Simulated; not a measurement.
**Single-point calculation, with input and output: WC**

System: WC (P1, 2 atoms in the cell).
Method: DFT PBEsol, scalar-relativistic, plane waves, PAW, no spin polarisation.

The structure derives from a Materials Project entry. It belongs to a series of runs on one base structure; here: all W atoms moved 0.8 A in one direction. Figures and captions count atoms from 1; the log counts them from 0 in places.

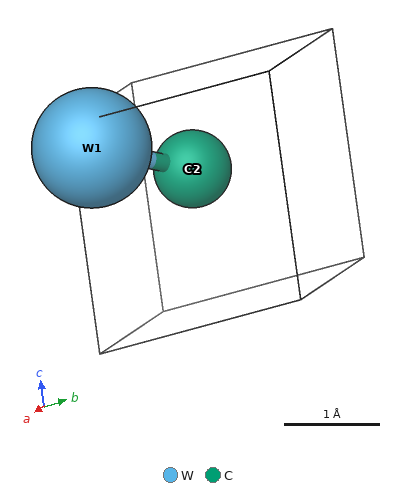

The structure (ball-and-stick view of the cell of the calculation, seen slightly off an axis; atoms are numbered from 1 in the order of the input). An atom can appear more than once, as a periodic image. Near neighbours in the periodic cell (some may lie outside the picture): W has 1 C at 1.43 Å; C has 1 W at 1.43 Å.

Input
```yaml
crystal:
  lattice:
    - [0.0, 2.1726853742, 2.1726853742]
    - [2.1726853742, 0.0, 2.1726853742]
    - [2.1726853742, 2.1726853742, 0.0]
  atoms:
    - { symbol: W, position: [-0.0485449905, 0.0824199425, -0.1268712107] }
    - { symbol: C, position: [0.5485449905, 0.4175800575, 0.6268712107] }
basis:
  ecutwfc: 420
kpoints:
  mp_grid: { grid: [14, 14, 14] }
hamiltonian:
  xc: pbesol
scf:
  occupations: { method: gaussian, width: 0.15 }
output:
  forces: true
  stress: true
  eigenvalues: true
```

Machine: 2 threads of Arm Neoverse V2, 24 GiB of memory available, shared host.

Launched with:
```bash
dft run input.yaml --threads 2 --pin off --max-ram 5120MiB --backend cpu --events-out ev --progress --plain --runs-dir out
```

What the program printed
```
Engine: dft, aarch64-unknown-linux-gnu
Pseudopotentials: kind: paw
Pseudopotential: W, paw, valence charge 14, recommended cutoff 420 eV (normal), W.paw
Pseudopotential: C, paw, valence charge 4, recommended cutoff 420 eV (normal), C.paw
Functional definition: PBEsol
  exchange = pbesol_x
  correlation = pbesol_c
Crystal: 2 atoms, lattice volume = 20.513 Å³
Basis set: ecut = 420 eV, 411 PW (Γ), exchange–correlation on 48×48×48 points (8 copies of the dense FFT grid, shifted against one another)
Bands: 13, of which v1, the nominal top of the filled ones, is band 9 counted from 1 (8 counted from 0)
Symmetry: 1 space group operations
Space group: P1 (ITA 1), of the structure as read, at distance tolerance 2.7e-5 Å
k-points: 1376 of 2744 (time reversal used)
Non-local potential: W, projectors of the file, l = 0: 3, l = 1: 2, l = 2: 2, l = 3: 1
Non-local potential: C, projectors of the file, l = 0: 2, l = 1: 2, l = 2: 1
PAW form: soft (Blöchl's): semilocal exchange-correlation on the pseudo side does not see the compensation charge
PAW frozen core: W, regenerated for the run's functional, and the local potential with it (the file was generated under x = pbe(κ = 0.804, μ = 0.2195149727645171), c = pbe(β = 0.06672455060314922))
PAW frozen core: C, regenerated for the run's functional, and the local potential with it (the file was generated under x = pbe(κ = 0.804, μ = 0.2195149727645171), c = pbe(β = 0.06672455060314922))
PAW one-centre angular grid: W, 590 points (default); XC on 64 Gauss nodes
PAW one-centre angular grid: C, 110 points (default); XC on 64 Gauss nodes
Initial density: superposition of atomic densities (neutral atoms: chi_scale 0, normalization atom), corrected by the library's trained network
Initial wavefunctions: pseudopotential atomic-orbital guess
Functional: x = pbesol(κ = 0.804, μ = 0.12345679012345678), c = pbesol(β = 0.046)
SCF iter   1: F=—  HF=-10495.302735 eV  |F-HF|=—  |Δ(HF+E_count)|=         —  Δρ=2.87e-2  dr2=1.37e-1  ethr=1.77e-3  ⟨swp⟩=5.1  Hψ=96743  notcnv=0
preconditioner: auto → none  [metal: Δε(μ)=0.003 eV  Ē_g=10.784 eV  σ=0.150 eV  W_gap=0.01  n_scr=8 (ndim 8)  ℏωp=25.9 eV  f_vac=0.000  D(μ)=1.00/eV (n_scr^D=14)  sad-step TF]
SCF iter   2: F=—  HF=-10495.289148 eV  |F-HF|=—  |Δ(HF+E_count)|=   1.36e-2  Δρ=1.82e-2  dr2=6.29e-2  ethr=7.58e-4  ⟨swp⟩=1.0  Hψ=28896  notcnv=0
SCF iter   3: F=—  HF=-10495.274609 eV  |F-HF|=—  |Δ(HF+E_count)|=   1.45e-2  Δρ=1.34e-3  dr2=1.75e-4  ethr=3.50e-4  ⟨swp⟩=2.1  Hψ=23815  notcnv=0
SCF iter   4: F=—  HF=-10495.274598 eV  |F-HF|=—  |Δ(HF+E_count)|=   1.14e-5  Δρ=3.43e-4  dr2=1.48e-5  ethr=9.73e-7  ⟨swp⟩=2.2  Hψ=29776  notcnv=0
SCF iter   5: F=—  HF=-10495.274598 eV  |F-HF|=—  |Δ(HF+E_count)|=   3.47e-7  Δρ=1.28e-4  dr2=2.15e-6  ethr=8.20e-8  ⟨swp⟩=2.9  Hψ=30671  notcnv=0  defer=6
SCF iter   6: F=-10495.274598 eV  HF=-10495.274598 eV  |F-HF|=1.52e-8  |Δ(HF+E_count)|=   5.86e-8  Δρ=2.80e-5  dr2=8.21e-8  ethr=5.56e-10  ⟨swp⟩=5.5  Hψ=100126  notcnv=0
SCF 1 converged in 6 iterations: F = -10495.274598 eV  dr2 = 8.21e-8
  greatest PAW one-centre occupation: 0.999 electrons in one spin orbital (limit 2), on the W atom at site 0 (counted from 0), in its partial waves of l = 0
SCF converged after 6 iterations
Free energy (F): -10495.274598 eV
Harris-Foulkes:  -10495.274598 eV  (|F-HF|=1.52e-8)
Internal energy: -10495.263448 eV  (E = F + TS)
E sigma→0 (E₀):  -10495.269023 eV
Entropy (-TS):   -0.011150 eV (-5.575 meV/atom)
Fermi energy:    21.569397 eV
--- Per-component energies (eV) ---
  E_band       = -58.053095
  E_kinetic    = 566.025985
  E_local      = -781.265516  (includes V_loc(G=0)·N_el)
  E_nonlocal   = 40.623400
  E_hartree    = 280.404662
  E_xc         = -318.363100
  E_vxc        = -304.842882  (∫ρ·V_xc dr)
  E_paw        = -8536.113742  (= ΣΔE_a)
  E_vpaw       = -139.402502  (= ΣTr[D̂ρ^β])
  E_aug_tail   = -0.000067  (compensation charges beyond the density's cutoff)
  E_ewald      = -1746.817962
  E_core_change = 0.242893  (= ΣΔE_core)
  E_smearing   = -0.011150  (= −TS)
  E_closure    = 0.000000  (closes the sum)
  Σ components = -10495.274598   (vs F -10495.274598, Δ=0.00e0)
--- Forces (eV/Å), atoms counted from 1 ---
  atom   1  W     -3.21747138    36.02105194     2.51770765
  atom   2  C      3.21756070   -36.02091754    -2.51776381
  max |Σ_I F_I| component: 1.34e-4 eV/Å
--- Stress (GPa, compression-positive) ---
       20.442307     -61.014075      -2.736577
      -61.014053     413.187643      45.405632
       -2.736575      45.405641      12.724722
  P = ⅓ Tr σ = 148.7849 GPa (1487.849 kbar)
--- Band table (eV; the first three rows and the last of 1376) ---
  k-point 0: bands = ["-52.6615", "-18.2503", "-16.6064", "-16.5578", "6.7623", "14.5555", "15.0271", "16.3816", "19.7402", "21.5946", "26.0858", "27.2064", "28.1341"]
  k-point 1: bands = ["-52.6593", "-18.2603", "-16.6112", "-16.5864", "6.8931", "14.5593", "14.9427", "16.3479", "19.7700", "21.5398", "25.7248", "27.5261", "28.4491"]
  k-point 2: bands = ["-52.6531", "-18.2891", "-16.6651", "-16.6242", "7.2638", "14.5421", "14.7265", "16.2391", "19.9083", "21.4791", "25.0563", "28.2644", "29.2528"]
  k-point 1375: bands = ["-52.6153", "-18.5820", "-17.0624", "-16.6628", "10.0429", "13.2053", "15.2878", "16.2677", "20.9841", "23.3068", "23.9425", "26.6031", "29.5810"]
```

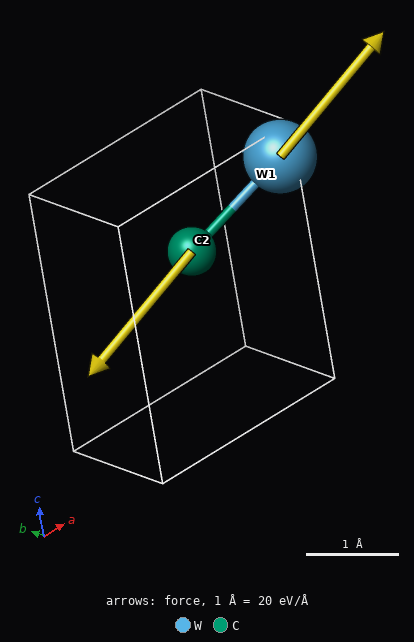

Forces on the atoms as yellow arrows (ball-and-stick view of the cell of the calculation, seen slightly off an axis; atoms are numbered from 1 in the order of the input). The largest act on W1 (36.25 eV/Å); C2 (36.25 eV/Å). The geometry is not a stationary point of this energy.

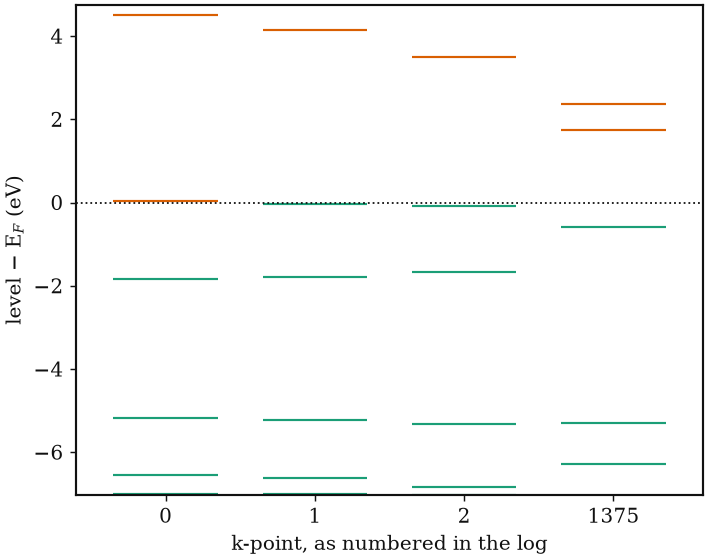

Kohn–Sham levels near the Fermi level (dotted) at the few k-points that the log prints; levels within 0.02 eV of each other stand side by side. The system is metallic on the full mesh.

Summary

- outcome: converged
- space group (tolerance 0.01 Å): P1 (1)
- electrons treated: 18
- free energy: −10495.2746 eV
- Fermi energy: 21.569 eV
- gap on the k-point mesh: none (metallic)
- pressure: 148.78 GPa
- largest force (length of the vector): 36.252 eV/Å
- wall time: 19 s (CPU time 37 s)
- peak memory: 0.71 GiB

Remarks

Spin–orbit coupling is left out, which matters for W.
